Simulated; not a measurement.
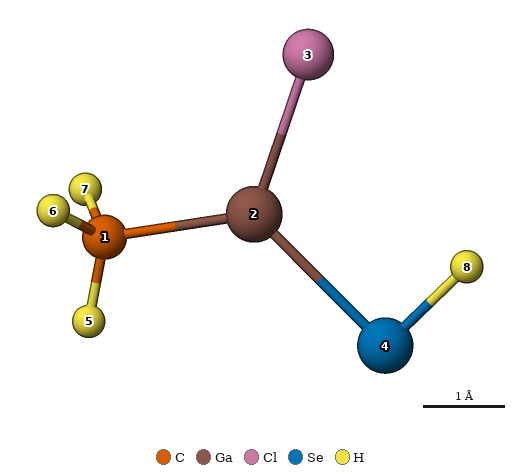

*The structure as given in the input (ball-and-stick view, seen at a tilt; atoms are numbered from 1 in the order of the input). Sticks mark near contacts.*

Bond lengths as drawn: Cl–Ga 2.15 Å, C–Ga 1.95 Å, C–H 1.09 Å, Ga–Se 2.32 Å and H–Se 1.47 Å.

# Molecular dynamics of CH4ClGaSe (part 1 of 2)

System: CH4ClGaSe.
Method: RKS r2SCAN-d3bj/6-31G*.

The geometry comes from this level: PBE0-D4/def2-TZVP. Figures and captions count atoms from 1; the log counts them from 0 in places.

The input
```yaml
crystal:
  periodic: [false, false, false]
  atoms:
    - {symbol: C, position_ang: [-0.166332, 1.390147, -0.428270]}
    - {symbol: Ga, position_ang: [0.198948, -0.413670, 0.215932]}
    - {symbol: Cl, position_ang: [1.985619, -0.781879, 1.362616]}
    - {symbol: Se, position_ang: [-1.135133, -2.278033, -0.132958]}
    - {symbol: H, position_ang: [-1.097738, 1.428014, -0.992800]}
    - {symbol: H, position_ang: [-0.230701, 2.071571, 0.422094]}
    - {symbol: H, position_ang: [0.656512, 1.720303, -1.065055]}
    - {symbol: H, position_ang: [-0.211174, -3.136462, 0.618432]}
basis:
  gaussian: {orbitals: "6-31G*"}
hamiltonian: {xc: {name: r2SCAN}, dispersion: d3bj}
md: {timestep: 0.5 fs, n_steps: 30, ensemble: nvt_langevin, temperature: 700, initial_velocities: maxwell_boltzmann, friction: 0.01, seed: 450}
```

Launched with:
```bash
dft run in.yaml --threads 4 --pin off --events-out ev --progress --plain --max-ram 10444MiB
```

The program's output
```
Warning: the engine holds no damping parameters fitted to this dispersion correction and functional, so the run takes those fitted to r2scan beside the three-body term, which d3bj leaves out (hamiltonian.dispersion, under Limitations)
Functional definition: r2SCAN
  name "r2SCAN"
  cite "Furness, Kaplan, Ning, Perdew & Sun, J. Phys. Chem. Lett. 11, 8208 (2020) doi:10.1021/acs.jpclett.0c02405"
  cite "Furness, Kaplan, Ning, Perdew & Sun, J. Phys. Chem. Lett. 11, 9248 (2020) doi:10.1021/acs.jpclett.0c03077"
  parent r2scan
  parameter k0 = 0.174
  parameter k1 = 0.065
  parameter a1 = 4.9479
  exchange = r2scan_x(k0 = k0, k1 = k1, a1 = a1)
  correlation = r2scan_c
1334 factors; their error is unknown
mean field evaluation 1: about -131331.3186 eV, gradient 5.2e1 eV
mean field evaluation 2: about -131324.4002 eV, gradient 7.4e1 eV
mean field evaluation 4: about -131337.2352 eV, gradient 3.0e0 eV
mean field evaluation 8: about -131337.2455 eV, gradient 9.9e-2 eV
mean field evaluation 16: about -131337.1829 eV, gradient 2.1e-4 eV
mean field -131337.18293704 eV, -4826.5524493963 hartree, gradient 2.1e-5 eV, S^2 0.000000; 0 other end points of the search recorded, 0 dependent functions left out
the calculation of the forces begins
reference -131337.18294933 eV, -4826.5524498479 hartree; 46, 46 occupied and 66, 66 virtual orbitals, 1334 factors
md step     0: t =     0.00 fs  T =   612.5 K  F+E_penalty+E_count = -131337.23765645 eV  E_kin = 0.633374 eV  (29 SCF iters)
these checks for a lower state are left out or cut short: starts, cluster_reference, orbital_swaps, neighbouring_geometries, increment
1334 factors; their error is unknown
mean field -131337.17546998 eV, -4826.5521749868 hartree, gradient 2.3e-5 eV, S^2 0.000000; 0 other end points of the search recorded, 0 dependent functions left out
the calculation of the forces begins
reference -131337.17548226 eV, -4826.5521754380 hartree; 46, 46 occupied and 66, 66 virtual orbitals, 1334 factors
md step     1: t =     0.50 fs  T =   630.2 K  F+E_penalty+E_count = -131337.23019945 eV  E_kin = 0.651723 eV  (32 SCF iters)
[... from here on the SCF iterations and repeated set-up lines of each step are left out, up to the last step ...]
md step     2: t =     1.00 fs  T =   626.3 K  F+E_penalty+E_count = -131337.20364210 eV  E_kin = 0.647663 eV  (31 SCF iters)
md step     3: t =     1.50 fs  T =   595.6 K  F+E_penalty+E_count = -131337.16528035 eV  E_kin = 0.615935 eV  (32 SCF iters)
md step     4: t =     2.00 fs  T =   590.2 K  F+E_penalty+E_count = -131337.12344141 eV  E_kin = 0.610279 eV  (30 SCF iters)
md step     5: t =     2.50 fs  T =   571.8 K  F+E_penalty+E_count = -131337.08454671 eV  E_kin = 0.591278 eV  (30 SCF iters)
md step     6: t =     3.00 fs  T =   503.4 K  F+E_penalty+E_count = -131337.05628269 eV  E_kin = 0.520540 eV  (30 SCF iters)
md step     7: t =     3.50 fs  T =   508.2 K  F+E_penalty+E_count = -131337.03982751 eV  E_kin = 0.525494 eV  (32 SCF iters)
md step     8: t =     4.00 fs  T =   492.2 K  F+E_penalty+E_count = -131337.03170075 eV  E_kin = 0.509014 eV  (31 SCF iters)
md step     9: t =     4.50 fs  T =   484.4 K  F+E_penalty+E_count = -131337.02920430 eV  E_kin = 0.500891 eV  (31 SCF iters)
md step    10: t =     5.00 fs  T =   489.5 K  F+E_penalty+E_count = -131337.03019337 eV  E_kin = 0.506208 eV  (32 SCF iters)
md step    11: t =     5.50 fs  T =   496.8 K  F+E_penalty+E_count = -131337.03238897 eV  E_kin = 0.513711 eV  (32 SCF iters)
md step    12: t =     6.00 fs  T =   497.5 K  F+E_penalty+E_count = -131337.03093604 eV  E_kin = 0.514464 eV  (31 SCF iters)
md step    13: t =     6.50 fs  T =   490.9 K  F+E_penalty+E_count = -131337.02353966 eV  E_kin = 0.507663 eV  (31 SCF iters)
md step    14: t =     7.00 fs  T =   461.9 K  F+E_penalty+E_count = -131337.01317967 eV  E_kin = 0.477631 eV  (32 SCF iters)
md step    15: t =     7.50 fs  T =   465.3 K  F+E_penalty+E_count = -131336.99883376 eV  E_kin = 0.481109 eV  (32 SCF iters)
md step    16: t =     8.00 fs  T =   438.3 K  F+E_penalty+E_count = -131336.97728943 eV  E_kin = 0.453275 eV  (32 SCF iters)
md step    17: t =     8.50 fs  T =   402.1 K  F+E_penalty+E_count = -131336.95257052 eV  E_kin = 0.415849 eV  (31 SCF iters)
md step    18: t =     9.00 fs  T =   371.1 K  F+E_penalty+E_count = -131336.93003958 eV  E_kin = 0.383707 eV  (49 SCF iters)
md step    19: t =     9.50 fs  T =   358.1 K  F+E_penalty+E_count = -131336.91314628 eV  E_kin = 0.370279 eV  (32 SCF iters)
md step    20: t =    10.00 fs  T =   358.6 K  F+E_penalty+E_count = -131336.90615869 eV  E_kin = 0.370807 eV  (32 SCF iters)
md step    21: t =    10.50 fs  T =   408.9 K  F+E_penalty+E_count = -131336.91430543 eV  E_kin = 0.422867 eV  (32 SCF iters)
md step    22: t =    11.00 fs  T =   452.6 K  F+E_penalty+E_count = -131336.93327812 eV  E_kin = 0.468071 eV  (32 SCF iters)
md step    23: t =    11.50 fs  T =   456.7 K  F+E_penalty+E_count = -131336.95460235 eV  E_kin = 0.472263 eV  (32 SCF iters)
md step    24: t =    12.00 fs  T =   464.1 K  F+E_penalty+E_count = -131336.96760060 eV  E_kin = 0.479913 eV  (31 SCF iters)
md step    25: t =    12.50 fs  T =   493.3 K  F+E_penalty+E_count = -131336.96672852 eV  E_kin = 0.510122 eV  (32 SCF iters)
md step    26: t =    13.00 fs  T =   469.6 K  F+E_penalty+E_count = -131336.95460178 eV  E_kin = 0.485635 eV  (31 SCF iters)
md step    27: t =    13.50 fs  T =   456.6 K  F+E_penalty+E_count = -131336.94564903 eV  E_kin = 0.472212 eV  (30 SCF iters)
md step    28: t =    14.00 fs  T =   468.5 K  F+E_penalty+E_count = -131336.95052111 eV  E_kin = 0.484483 eV  (32 SCF iters)
md step    29: t =    14.50 fs  T =   486.6 K  F+E_penalty+E_count = -131336.96660905 eV  E_kin = 0.503232 eV  (32 SCF iters)
these checks for a lower state are left out or cut short: starts, cluster_reference, orbital_swaps, neighbouring_geometries, increment
1334 factors; their error is unknown
mean field -131336.93105965 eV, -4826.5431930727 hartree, gradient 2.1e-5 eV, S^2 0.000000; 0 other end points of the search recorded, 0 dependent functions left out
the calculation of the forces begins
reference -131336.93107189 eV, -4826.5431935226 hartree; 46, 46 occupied and 66, 66 virtual orbitals, 1334 factors
1334 factors; their error is unknown
mean field evaluation 256: about -131336.9973 eV, gradient 3.1e-1 eV
mean field -131336.93105965 eV, -4826.5431930727 hartree, gradient 2.1e-5 eV, S^2 0.000000; 1 other end points of the search recorded, 0 dependent functions left out
the calculation of the forces begins
reference -131336.93107189 eV, -4826.5431935226 hartree; 46, 46 occupied and 66, 66 virtual orbitals, 1334 factors
md step    30: t =    15.00 fs  T =   472.1 K  F+E_penalty+E_count = -131336.98621407 eV  E_kin = 0.488170 eV  (49 SCF iters)
```

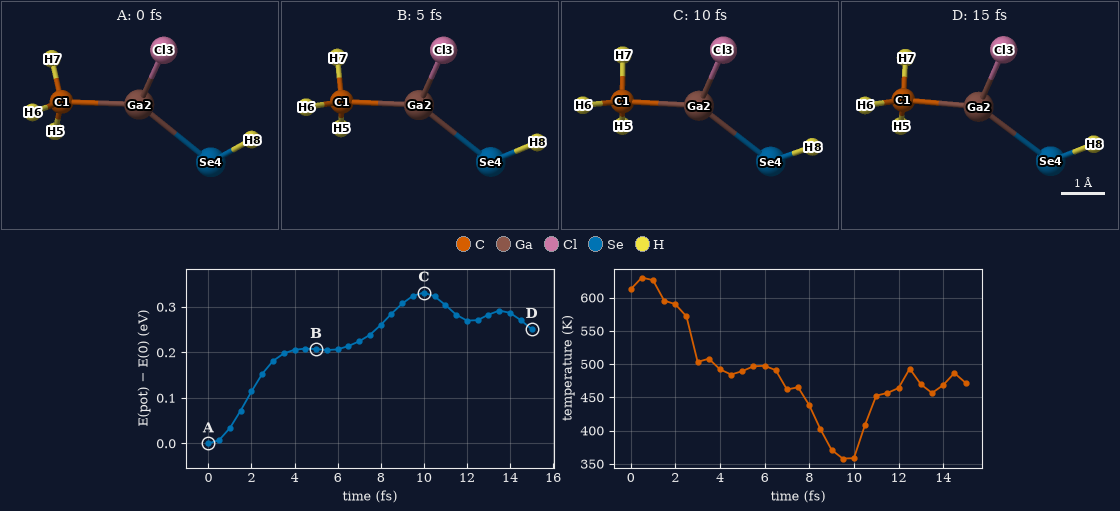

*Frames of the molecular dynamics (ball-and-stick, seen at a tilt) above the curves, on which the letters mark them.*

The trajectory kept here has 31 frames over 15 fs. The temperature starts at 612 K, ranges from 358 to 630 K and averages 439 K over the second half. The potential energy ends 0.251 eV above its first value. After an unweighted best fit of the last frame on the first, the root-mean-square displacement is 0.14 Å, and H6 has moved furthest (0.25 Å).

```
Total energy: -131336.98622632 eV, -4826.5452204104 hartree
Atom 0 at    -0.202074     1.350848    -0.450719 Å, force    -1.501580    -0.772898    -0.012096 eV/Å
Atom 1 at     0.141868    -0.394353     0.283842 Å, force    -0.586163     0.062398     0.188451 eV/Å
Atom 2 at     1.972132    -0.718282     1.287307 Å, force     0.761568    -0.141052     0.481215 eV/Å
Atom 3 at    -1.091854    -2.297502    -0.137229 Å, force     0.197075    -0.730896     0.446060 eV/Å
Atom 4 at    -1.072968     1.285258    -1.106888 Å, force    -0.100153     0.039030    -0.084922 eV/Å
Atom 5 at    -0.274042     2.250309     0.120287 Å, force    -0.012073     0.436137     0.928602 eV/Å
Atom 6 at     0.648730     1.422903    -1.052461 Å, force     1.648362     0.483455    -1.407172 eV/Å
Atom 7 at    -0.228782    -3.198475     0.736549 Å, force    -0.407035     0.623825    -0.540138 eV/Å
Dipole moment:    -0.207769     0.247759    -0.160666 e Å
```

Trajectory as extended XYZ (Å, eV, eV/Å), 31 frames, from step=0 to step=30
```
8
Properties=species:S:1:pos:R:3:forces:R:3 step=0 time_fs=0.0 energy=-131337.23766 temperature=612.5
C    -0.1663    1.3901   -0.4283    0.0398  -0.1165   0.0513
Ga    0.1989   -0.4137    0.2159   -0.1305   0.1006  -0.1014
Cl    1.9856   -0.7819    1.3626    0.1528  -0.0287   0.0974
Se   -1.1351   -2.2780   -0.1330   -0.1669   0.0495  -0.1107
H    -1.0977    1.4280   -0.9928   -0.1233  -0.0088  -0.0713
H    -0.2307    2.0716    0.4221   -0.0084   0.0749   0.1146
H     0.6565    1.7203   -1.0651    0.1078   0.0288  -0.0798
H    -0.2112   -3.1365    0.6184    0.1287  -0.0998   0.1000
8
Properties=species:S:1:pos:R:3:forces:R:3 step=1 time_fs=0.5 energy=-131337.23020 temperature=630.2
C    -0.1667    1.3886   -0.4286   -0.3652  -0.2856  -0.0176
Ga    0.1980   -0.4132    0.2178   -0.1513   0.0877  -0.0641
Cl    1.9845   -0.7795    1.3601    0.1931  -0.0374   0.1224
Se   -1.1340   -2.2789   -0.1333    0.1357  -0.2586   0.1436
H    -1.0994    1.4115   -1.0064    0.0879   0.0388   0.0867
H    -0.2263    2.0857    0.4049   -0.0765   0.1053   0.2168
H     0.6540    1.7027   -1.0598    0.3603   0.1266  -0.3207
H    -0.2039   -3.1593    0.6332   -0.1840   0.2232  -0.1671
8
Properties=species:S:1:pos:R:3:forces:R:3 step=2 time_fs=1.0 energy=-131337.20364 temperature=626.3
C    -0.1671    1.3873   -0.4287   -0.7283  -0.4575  -0.0676
Ga    0.1970   -0.4129    0.2198   -0.1750   0.0821  -0.0274
Cl    1.9833   -0.7772    1.3573    0.2364  -0.0469   0.1491
Se   -1.1330   -2.2798   -0.1336    0.3846  -0.5269   0.3613
H    -1.0995    1.3950   -1.0195    0.2532   0.0927   0.2211
H    -0.2222    2.1002    0.3872   -0.1418   0.1384   0.3178
H     0.6518    1.6853   -1.0544    0.6145   0.2141  -0.5566
H    -0.1979   -3.1811    0.6487   -0.4436   0.5041  -0.3977
8
Properties=species:S:1:pos:R:3:forces:R:3 step=3 time_fs=1.5 energy=-131337.16528 temperature=595.6
C    -0.1678    1.3862   -0.4288   -1.0131  -0.5894  -0.0838
Ga    0.1959   -0.4125    0.2217   -0.2030   0.0800   0.0063
Cl    1.9819   -0.7749    1.3542    0.2822  -0.0569   0.1772
Se   -1.1320   -2.2806   -0.1340    0.5759  -0.7460   0.5370
H    -1.0981    1.3790   -1.0321    0.3647   0.1516   0.3324
H    -0.2177    2.1155    0.3704   -0.2031   0.1439   0.3772
H     0.6499    1.6684   -1.0505    0.8412   0.2810  -0.7603
H    -0.1941   -3.2015    0.6636   -0.6448   0.7357  -0.5860
8
Properties=species:S:1:pos:R:3:forces:R:3 step=4 time_fs=2.0 energy=-131337.12344 temperature=590.2
C    -0.1690    1.3849   -0.4289   -1.1879  -0.6563  -0.1307
Ga    0.1948   -0.4121    0.2237   -0.2318   0.0795   0.0377
Cl    1.9804   -0.7725    1.3510    0.3290  -0.0669   0.2057
Se   -1.1310   -2.2814   -0.1343    0.7126  -0.9178   0.6696
H    -1.0961    1.3631   -1.0448    0.4575   0.2152   0.4376
H    -0.2120    2.1319    0.3537   -0.2651   0.1210   0.4023
H     0.6498    1.6528   -1.0485    0.9769   0.3049  -0.8912
H    -0.1923   -3.2208    0.6755   -0.7911   0.9205  -0.7309
8
Properties=species:S:1:pos:R:3:forces:R:3 step=5 time_fs=2.5 energy=-131337.08455 temperature=571.8
C    -0.1703    1.3838   -0.4290   -1.2569  -0.6797  -0.2330
Ga    0.1937   -0.4116    0.2258   -0.2617   0.0861   0.0655
Cl    1.9790   -0.7700    1.3478    0.3768  -0.0775   0.2346
Se   -1.1300   -2.2821   -0.1348    0.7988  -1.0431   0.7600
H    -1.0933    1.3477   -1.0577    0.5280   0.2772   0.5334
H    -0.2071    2.1494    0.3358   -0.3208   0.0858   0.4158
H     0.6511    1.6388   -1.0491    1.0222   0.2918  -0.9430
H    -0.1929   -3.2383    0.6840   -0.8864   1.0594  -0.8334
8
Properties=species:S:1:pos:R:3:forces:R:3 step=6 time_fs=3.0 energy=-131337.05628 temperature=503.4
C    -0.1719    1.3828   -0.4294   -1.1958  -0.6375  -0.3534
Ga    0.1924   -0.4111    0.2280   -0.2875   0.0999   0.0882
Cl    1.9776   -0.7677    1.3447    0.4213  -0.0874   0.2618
Se   -1.1288   -2.2829   -0.1353    0.8370  -1.1224   0.8104
H    -1.0891    1.3334   -1.0698    0.5564   0.3326   0.6002
H    -0.2039    2.1674    0.3184   -0.3653   0.0176   0.3961
H     0.6540    1.6275   -1.0517    0.9677   0.2466  -0.9084
H    -0.1961   -3.2523    0.6898   -0.9338   1.1506  -0.8949
8
Properties=species:S:1:pos:R:3:forces:R:3 step=7 time_fs=3.5 energy=-131337.03983 temperature=508.2
C    -0.1741    1.3818   -0.4300   -1.0291  -0.5730  -0.5289
Ga    0.1910   -0.4108    0.2302   -0.3069   0.1216   0.1084
Cl    1.9766   -0.7654    1.3417    0.4591  -0.0961   0.2850
Se   -1.1275   -2.2836   -0.1357    0.8324  -1.1567   0.8244
H    -1.0845    1.3194   -1.0818    0.5662   0.3852   0.6520
H    -0.2024    2.1846    0.3008   -0.4043  -0.0498   0.3765
H     0.6586    1.6180   -1.0559    0.8214   0.1771  -0.7987
H    -0.2014   -3.2610    0.6936   -0.9388   1.1919  -0.9188
8
Properties=species:S:1:pos:R:3:forces:R:3 step=8 time_fs=4.0 energy=-131337.03170 temperature=492.2
C    -0.1769    1.3811   -0.4306   -0.7606  -0.5090  -0.7443
Ga    0.1895   -0.4104    0.2324   -0.3258   0.1495   0.1254
Cl    1.9757   -0.7632    1.3388    0.4943  -0.1043   0.3066
Se   -1.1260   -2.2843   -0.1358    0.8003  -1.1592   0.8138
H    -1.0792    1.3054   -1.0929    0.5423   0.4358   0.6817
H    -0.2020    2.2009    0.2833   -0.4355  -0.1084   0.3580
H     0.6643    1.6086   -1.0624    0.6006   0.0967  -0.6240
H    -0.2082   -3.2658    0.6962   -0.9156   1.1989  -0.9171
8
Properties=species:S:1:pos:R:3:forces:R:3 step=9 time_fs=4.5 energy=-131337.02920 temperature=484.4
C    -0.1798    1.3804   -0.4312   -0.3907  -0.4455  -0.9887
Ga    0.1880   -0.4099    0.2346   -0.3439   0.1726   0.1366
Cl    1.9748   -0.7610    1.3359    0.5291  -0.1120   0.3283
Se   -1.1246   -2.2853   -0.1358    0.7447  -1.1347   0.7814
H    -1.0730    1.2925   -1.1021    0.4763   0.4801   0.6800
H    -0.2010    2.2151    0.2669   -0.4596  -0.1502   0.3448
H     0.6715    1.5997   -1.0717    0.3119   0.0076  -0.3892
H    -0.2174   -3.2696    0.6968   -0.8677   1.1821  -0.8930
```

Run time: the run behind this (8 atoms in its input) took 51 s (wall time) on 4 threads of Intel Xeon Platinum 8488C. The host was shared, and the program was a development build.
